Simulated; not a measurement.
In doubt: masses and optical values from hybrid runs of this build are listed as unsure (in some of the runs), which bears on the screening that GW takes from such a start.

System: SnF4 (I4/mmm).

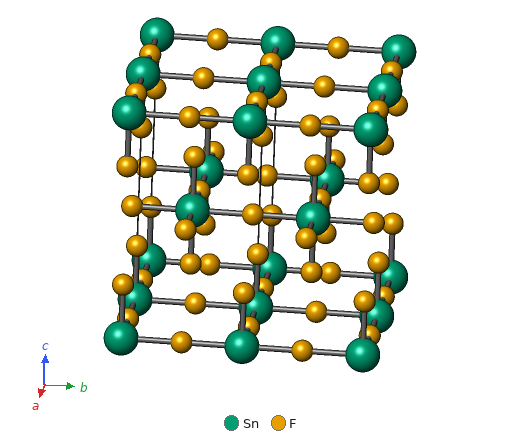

The structure (tin teal, fluorine orange). 2×2×1 conventional cells are drawn. Some periodic images of atoms are drawn too.

```xyz
5
Lattice="-2.0250 2.0250 3.9650 2.0250 -2.0250 3.9650 2.0250 2.0250 -3.9650" Properties=species:S:1:pos:R:3 pbc="T T T"
Sn    0.0000    0.0000    0.0000
F     0.0000    0.0000    1.8794
F     0.0000    0.0000    6.0506
F     0.0000    2.0250    0.0000
F     2.0250    0.0000    0.0000
```

The cell and positions come from the Crystallography Open Database and are kept as given unless a step says otherwise. PAW set soft_2, made with PBE.

Gaps computed with an electronic-structure code without a self-energy: HSE06 5.76 eV, r2SCAN 4.32 eV and PBE0 6.53 eV.

What gap should G0W0 on HSE06 give (6×6×6 mesh, 417 empty bands, screening to 200 eV, default PAW files)?

About 8.08 eV: on its mesh the run moves the gap from 5.76 eV by +2.32 eV. Among the scalar-relativistic levels given, PBE0 is nearest (−1.55 eV). Bands and cutoff are finite, so the gap is not at the basis limit. The miss can reach some tenths of an eV and take either sign; the mesh is an error of its own. The many-body steps are scalar-relativistic: spin-orbit coupling is not in them.

Measured cost of this study's runs, whether or not they are used above (SnF4, 5 atoms), all on 1 × NVIDIA H100 80GB HBM3 (shared by up to 3 runs) with 3 threads of AMD EPYC 7R13 (Zen 3), shared host:

| run | level | k-mesh | cutoff | empty bands | screening cutoff | frequencies | wall time |
| --- | --- | --- | --- | --- | --- | --- | --- |
| SCF and bands | HSE06 | 6×6×6 | 420 eV | – | – | – | 32 s |
| SCF and bands | r2SCAN | 8×8×8 | 500 eV | – | – | – | 4.6 s |
| G0W0 | HSE06 | 6×6×6 | 420 eV | 417 | 200 eV | contour deformation | 1.7 min |
| SCF and bands | PBE0 | 6×6×6 | 420 eV | – | – | – | 54 s |

[Paths, hosts, dates, memory and timing lines, banners, echoed tables and standing remarks are left out of the program output.]

[Logs are printed without paths, hosts, clocks, repeated set-up lines and the standing remarks that a program may print on its own settings, such as how far it seeks lower states.]

[Runs of the session that timed out or met a known fault of the program may be left out.]

[Cells called generated may have been cut or substituted from an entry of the Crystallography Open Database or the Materials Project.]

[Hosts, paths, dates, database ids (printed as entryN), source tags and the programs' standing remarks are cut or masked in the printed files.]
